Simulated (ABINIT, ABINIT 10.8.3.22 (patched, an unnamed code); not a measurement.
**A GW chain in ABINIT: LiF (P6_3mc)**

Wanted: ground state, empty states, screening and self-energy for LiF (P6_3mc).

Calculated with ABINIT 10.8.3.22 (patched build); LDA and many-body steps on it, plane waves.

### 1. Starting point

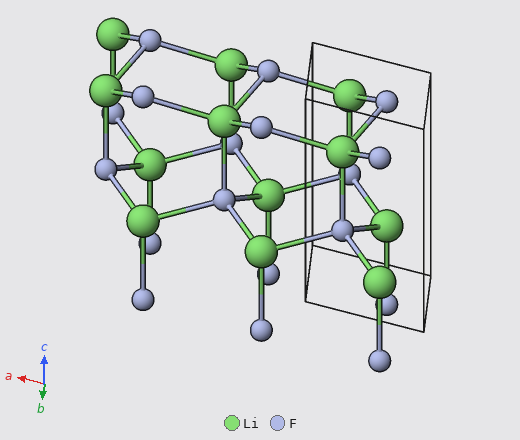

Start, viewed from a free direction; lithium green, fluorine light blue. 3×2×1 cells are drawn. Some periodic images of atoms are drawn too.

The cell and positions are those that the Materials Project relaxed with its own functionals (PBE, PBE+U or r2SCAN), kept fixed. This is not the form that LiF usually takes at ambient conditions.

### 2. Ground state

This step: ABINIT 10.8.3.22 (patched build); DFT, LDA, plane waves, norm-conserving pseudopotentials.

The ground-state density comes first.

run.abi reads:

```
acell 3*1.0 Angstrom
rprim 
  3.060939817494 -0.000000000024 0.000000000000
  -1.530469908727 2.650851641417 0.000000000000
  0.000000000000 0.000000000000 4.807324570000
ntypat 2
znucl 3 9
natom 4
typat 1 1 2 2
xred 
  0.333333333333 0.666666666667 0.381154260000
  0.666666666667 0.333333333333 0.881154260000
  0.333333333333 0.666666666667 0.993843740000
  0.666666666667 0.333333333333 0.493843740000
pp_dirpath "pseudos"
pseudos "Li.upf, F.upf"
ecut 36
ngkpt 6 6 4
nshiftk 1
shiftk 0 0 0
kptopt 1
chksymbreak 0
nband 16
occopt 1
tolvrs 1e-10
nstep 60
prtwf 0
optforces 0
optstress 0
indata_prefix "in"
outdata_prefix "out"
tmpdata_prefix "tmp"
```

Run with:

```console
$ abinit run.abi > log
```

Numbers of over 12 decimals in the logs are rounded to 6 here.

Output:

```text
.Version 10.8.3.22 of ABINIT. v10.8.2 released Aug 2026.

 Symmetries : space group P6_3 m c (#186); Bravais hP (primitive hexag.)
================================================================================
 Values of the parameters that define the memory need of the present run
     intxc =       0    ionmov =       0      iscf =       7    lmnmax =       5
     lnmax =       5     mgfft =      50  mpssoang =       3    mqgrid =    3001
     natom =       4  nloc_mem =       1    nspden =       1   nspinor =       1
    nsppol =       1      nsym =      12    n1xccc =    2501    ntypat =       2
    occopt =       1   xclevel =       1
-    mband =          16        mffmem =           1         mkmem =          21
       mpw =        2730          nfft =       51200          nkpt =          21
================================================================================
  Rough estimation (10% accuracy) of disk space for files :
================================================================================

--------------------------------------------------------------------------------
------------- Echo of variables that govern the present computation ------------
--------------------------------------------------------------------------------
 -outvars: echo values of preprocessed input variables --------
            acell      1.8897261259E+00  1.8897261259E+00  1.8897261259E+00 Bohr

      chksymbreak           0
             ecut      3.60000000E+01 Hartree
-          fftalg         112

              ixc       -1012
              kpt      0.00000000E+00  0.00000000E+00  0.00000000E+00
                       1.66666667E-01  0.00000000E+00  0.00000000E+00
                       3.33333333E-01  0.00000000E+00  0.00000000E+00
                       5.00000000E-01  0.00000000E+00  0.00000000E+00
                       1.66666667E-01  1.66666667E-01  0.00000000E+00
                       3.33333333E-01  1.66666667E-01  0.00000000E+00
                       3.33333333E-01  3.33333333E-01  0.00000000E+00
                       0.00000000E+00  0.00000000E+00  2.50000000E-01
                       1.66666667E-01  0.00000000E+00  2.50000000E-01
   [... 10 further rows ...]
                       3.33333333E-01  1.66666667E-01  5.00000000E-01
                       3.33333333E-01  3.33333333E-01  5.00000000E-01
         kptrlatt        6    0    0      0    6    0      0    0    4
          kptrlen      3.47060277E+01
P           mkmem          21
            natom           4
            nband          16
            ngfft          32      32      50
             nkpt          21
            nstep          60
             nsym          12
           ntypat           2
              occ      2.000000  2.000000  2.000000  2.000000  2.000000  2.000000
                       2.000000  2.000000  2.000000  2.000000  0.000000  0.000000
                       0.000000  0.000000  0.000000  0.000000
        optforces           0
        optstress           0
            prtwf           0
            rprim      3.0609398175E+00 -2.4000000000E-11  0.0000000000E+00
[...]
spgroup         186

           tolvrs      1.00000000E-10

             xred      3.3333333333E-01  6.6666666667E-01  3.8115426000E-01
[...]
znucl        3.00000    9.00000

================================================================================

 chkinp: Checking input parameters for consistency.

================================================================================
== DATASET  1 ==================================================================
-   mpi_nproc: 1, omp_nthreads: -1 (-1 if OMP is not activated)

--- !DatasetInfo
iteration_state: {dtset: 1, }
dimensions: {natom: 4, nkpt: 21, mband: 16, nsppol: 1, nspinor: 1, nspden: 1, mpw: 2730, }
cutoff_energies: {ecut:  36.0, pawecutdg:  -1.0, }
electrons: {nelect:   2.00000000E+01, charge:   0.00000000E+00, occopt:   1.00000000E+00, tsmear:   1.00000000E-02, }

 Real(R)+Recip(G) space primitive vectors, cartesian coordinates (Bohr,Bohr^-1):
 R(1)=  5.7843379  0.0000000  0.0000000  G(1)=  0.1728806  0.0998127  0.0000000
 R(2)= -2.8921690  5.0093836  0.0000000  G(2)=  0.0000000  0.1996254  0.0000000
 R(3)=  0.0000000  0.0000000  9.0845268  G(3)=  0.0000000  0.0000000  0.1100773
 Unit cell volume ucvol=  2.6323296E+02 bohr^3
 Angles (23,13,12)=  9.00000000E+01  9.00000000E+01  1.20000000E+02 degrees

 getcut: wavevector=  0.0000  0.0000  0.0000  ngfft=  32  32  50
         ecut(hartree)=     36.000   => boxcut(ratio)=   2.03775

--- Pseudopotential description ------------------------------------------------
- Li Generated using ONCVPSP code by D. R. Hamann
-  3.00000   3.00000  180309                  znucl, zion, pspdat
12 -1012 1 -1 1944                            pspcod,pspxc,lmax,lloc,mmax
     nproj     2     2     0
  pspatm : epsatm=    2.61415252
         --- l  ekb(1:nproj) -->
[...]
pspatm: atomic psp has been read  and splines computed

- F Generated using ONCVPSP code by D. R. Hamann
-  9.00000   7.00000  201202                  znucl, zion, pspdat
12 -1012 2 -1 824                             pspcod,pspxc,lmax,lloc,mmax
     nproj     2     2     1
  pspatm : epsatm=    4.94580260
         --- l  ekb(1:nproj) -->
[...]
2   -2.364936
 pspatm: atomic psp has been read  and splines computed

   3.02398205E+02                                ecore*ucvol(ha*bohr**3)
--------------------------------------------------------------------------------

_setup2: Arith. and geom. avg. npw (full set) are    2714.979    2714.968

================================================================================

--- !BeginCycle
iteration_state: {dtset: 1, }
solver: {iscf: 7, nstep: 60, nline: 4, wfoptalg: 0, }
tolerances: {tolvrs: 1.00E-10, }

     iter   Etot(hartree)      deltaE(h)  residm     vres2
 ETOT  1  -63.533237092190    -6.353E+01 8.383E-02 2.016E+02
 ETOT  2  -63.555154713673    -2.192E-02 7.345E-03 2.059E+02
 ETOT  3  -63.653691612650    -9.854E-02 3.367E-03 2.132E+00
 ETOT  4  -63.654606192579    -9.146E-04 4.671E-04 2.861E-03
 ETOT  5  -63.654606665932    -4.734E-07 3.372E-04 3.615E-04
 ETOT  6  -63.654606750669    -8.474E-08 5.229E-04 3.611E-06
 ETOT  7  -63.654606751186    -5.175E-10 1.309E-04 3.403E-07
 ETOT  8  -63.654606751295    -1.086E-10 5.393E-05 2.546E-09
 ETOT  9  -63.654606751297    -1.855E-12 1.241E-05 7.410E-11

 At SCF step    9       vres2   =  7.41E-11 < tolvrs=  1.00E-10 =>converged.

--- !ResultsGS
iteration_state: {dtset: 1, }
comment   : Summary of ground state results
lattice_vectors:
- [  5.7843379,  -0.0000000,   0.0000000, ]
- [ -2.8921690,   5.0093836,   0.0000000, ]
- [  0.0000000,   0.0000000,   9.0845268, ]
lattice_lengths: [   5.78434,    5.78434,    9.08453, ]
lattice_angles: [ 90.000,  90.000, 120.000, ] # degrees, (23, 13, 12)
lattice_volume:   2.6323296E+02
convergence: {deltae: -1.855E-12, res2:  7.410E-11, residm:  1.241E-05, diffor:  0.000E+00, }
etotal    :  -6.36546068E+01
entropy   :   0.00000000E+00
fermie    :  -1.01102758E-01
cartesian_stress_tensor: null
pressure_GPa: null
xred      :
- [  3.3333E-01,   6.6667E-01,   3.8115E-01, Li]
- [  6.6667E-01,   3.3333E-01,   8.8115E-01, Li]
- [  3.3333E-01,   6.6667E-01,   9.9384E-01,  F]
- [  6.6667E-01,   3.3333E-01,   4.9384E-01,  F]
cartesian_forces: null
force_length_stats: {min: null, max: null, mean: null, }

 Integrated electronic density in atomic spheres:
 ------------------------------------------------
 Atom  Sphere_radius  Integrated_density
[...]
4        2.00000          7.06302034
================================================================================

 ----iterations are completed or convergence reached----

 Mean square residual over all n,k,spin=   12.809E-08; max=  12.410E-06
 reduced coordinates (array xred) for    4 atoms
       0.333333333333      0.666666666667      0.381154260000
       0.666666666667      0.333333333333      0.881154260000
       0.333333333333      0.666666666667      0.993843740000
       0.666666666667      0.333333333333      0.493843740000
 rms dE/dt=  0.0000E+00; max dE/dt=  0.0000E+00; dE/dt below (all hartree)
    1       0.000000000000      0.000000000000      0.000000000000
    2       0.000000000000      0.000000000000      0.000000000000
    3       0.000000000000      0.000000000000      0.000000000000
    4       0.000000000000      0.000000000000      0.000000000000

 cartesian coordinates (angstrom) at end:
    1      1.333e-11     1.767234     1.832332
    2      1.530470     0.883617     4.235995
    3      1.333e-11     1.767234     4.777729
    4      1.530470     0.883617     2.374067
 length scales=  1.889726125908  1.889726125908  1.889726125908 bohr
              =  1.000000000000  1.000000000000  1.000000000000 angstroms
 prteigrs : about to open file out_EIG
 Fermi (or HOMO) energy (hartree) =  -0.10110   Average Vxc (hartree)=  -0.35315
 Eigenvalues (hartree) for nkpt=  21  k points:
 kpt#   1, nband= 16, wtk=  0.00694, kpt=  0.0000  0.0000  0.0000 (reduced coord)
  -1.54113   -1.53923   -0.79874   -0.78975   -0.18464   -0.11891   -0.11891   -0.10671
  -0.10671   -0.10110    0.17925    0.33405    0.45524    0.57215    0.57215    0.61217
 prteigrs : prtvol=0 or 1, do not print more k-points.

--- !EnergyTerms
iteration_state     : {dtset: 1, }
comment             : Components of total free energy in Hartree
kinetic             :  4.27873615363283E+01
hartree             :  1.92892086899822E+01
xc                  : -1.41115524779430E+01
Ewald energy        : -3.70533766713863E+01
psp_core            :  1.14878550845664E+00
local_psp           : -6.12394710923644E+01
non_local_psp       : -1.44755622443700E+01
total_energy        : -6.36546067512966E+01
total_energy_eV     : -1.73213009064556E+03
band_energy         : -1.09640228488401E+01

== END DATASET(S) ==============================================================
================================================================================

 -outvars: echo values of variables after computation  --------
           etotal     -6.3654606751E+01
            nband          16
             nkpt          21
          spgroup         186
 [... the other variables as echoed above ...]

 Calculation completed.
```

Run time: 36 s. Hardware: 1 MPI rank of Intel Xeon Platinum 8259CL at 2.50GHz (Skylake/Cascade Lake), shared host; peak memory 0.08 GiB.

This step gave:

| Property | Result |
| --- | --- |
| total energy | -1732.1301 eV |
| gap | 7.629 eV |
| k of the valence top | 0, 0, 0 |
| k of the conduction bottom | 0, 0, 0 |
| least direct gap | 7.629 eV |

The gap is direct, at Γ.

[end of part 1 of 3]

[Paths, hosts, dates, memory and timing lines, banners, echoed tables and standing remarks are left out of the program output.]

[Logs are printed without paths, hosts, clocks, repeated set-up lines and the standing remarks that a program may print on its own settings, such as how far it seeks lower states.]

[Runs of the session that timed out or met a known fault of the program may be left out.]

[Hosts, paths, dates, database ids (printed as entryN), source tags and the programs' standing remarks are cut or masked in the printed files.]

[G0W0 gaps are taken among the corrected bands and points alone; a level outside them can change the order at an edge.]

[Where the unnamed code stands beside ABINIT at settings called matched, ABINIT's density can come from a denser mesh and the files from another edition; pairs whose starting gaps differed by over 0.03 eV were left out, so agreement reads better than it is.]
